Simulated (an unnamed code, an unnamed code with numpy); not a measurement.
# SnO2 (Cassiterite): gap against imposed strain, fitted and tested on a withheld row

System: SnO2 (Cassiterite), 2 Sn and 4 O in the cell. From the study “SnO2 (Cassiterite) under biaxial strain, [001] free”.

Method: DFT r2SCAN, scalar-relativistic, plane waves, PAW; PAW set soft_1 (unnamed code). Settings shared by all rows: cutoff 600 eV, 6×6×8 k-mesh. Under compression the gap changes by +106 meV for each per cent of compression (line through 5 points, worst residual 1 meV). Under tension the gap changes by -97 meV for each per cent of tension (line through 5 points, worst residual 2 meV). Semilocal functionals usually give gaps that are too small, and light masses that are too light along with them. Spin–orbit coupling is left out, which can shift and split bands of the heavier elements.

In-plane strain imposed, axis [001] free.

Computed values, one withheld:

```csv
imposed strain,gap (eV)
-0.02,2.0073
-0.015,1.9532
-0.01,?
-0.005,1.8463
0,1.7945
0.005,1.7437
0.01,1.6944
0.015,1.6469
0.02,1.6014
```

**Question.** Choose a law, fit it, and give the withheld gap (imposed strain = -0.01).

**Law.** While the same band edges bound the gap, it moves smoothly with the deformation; a parabola in x, the imposed strain holds the slope and its change. In symbols, E_g = c0 + c1 x + c2 x², with gap in eV.

**Fit.** Least squares on 8 rows gives c0 = 1.79429, c1 = -10.1782 and c2 = 25.1271.

```csv
imposed strain,computed,fit,computed − fit
-0.02,2.0073,2.00790,-0.00060
-0.015,1.9532,1.95262,0.00058
-0.005,1.8463,1.84581,0.00049
0,1.7945,1.79429,0.00021
0.005,1.7437,1.74403,-0.00033
0.01,1.6944,1.69502,-0.00062
0.015,1.6469,1.64727,-0.00037
0.02,1.6014,1.60078,0.00062
```

The slope at x = 0 is -10.2 eV per unit of imposed strain.

**Prediction.** At imposed strain = -0.01 the law predicts 1.89858 eV. The computed value is 1.8995 eV, 0.00092 above the prediction (under 0.1 % of it). The row lies between fitted rows, so this is an interpolation. The miss is 1.8 times the rms residual of the fit, 0.00050.

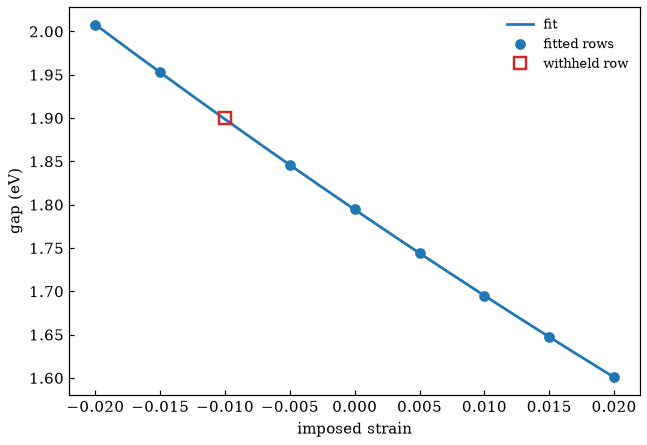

The rows, the fitted law and the withheld row.

Measured cost of this study's runs, whether or not they are used above (unnamed code, r2SCAN, SnO2, 6 atoms, cutoff 600 eV), all on 4 threads of Intel Xeon at 2.70GHz, shared host:

| run | k-mesh | dense mesh | runs | wall time |
| --- | --- | --- | --- | --- |
| SCF | 4×4×6 | – | 1 | 5 s |
| cell relaxation | 6×6×8 | – | 2 | 16 to 40 s each |
| relaxation of atoms | 6×6×8 | – | 18 | 17 to 31 s each |
| SCF, dense-mesh levels and bands, from a saved state | 6×6×8 | 8×8×10 | 7 | 11 to 16 s each |
| SCF and states at listed k-points, from a saved state | 6×6×8 | – | 9 | 11 to 15 s each |
| SCF, dense-mesh levels and bands, from a saved state | 6×6×8 | 6×6×10 | 2 | 9.7 to 12 s each |

Each time is that of one step. Some steps read the files of earlier runs, which need not all be listed here.

[Launcher and loader lines and one remark on files are left out of these logs.]

[Logs are printed without paths, hosts, clocks, repeated set-up lines and the standing remarks that a program may print on its own settings, such as how far it seeks lower states.]

[Hosts, paths, dates, database ids (printed as entryN), source tags and the programs' standing remarks are cut or masked in the printed files.]
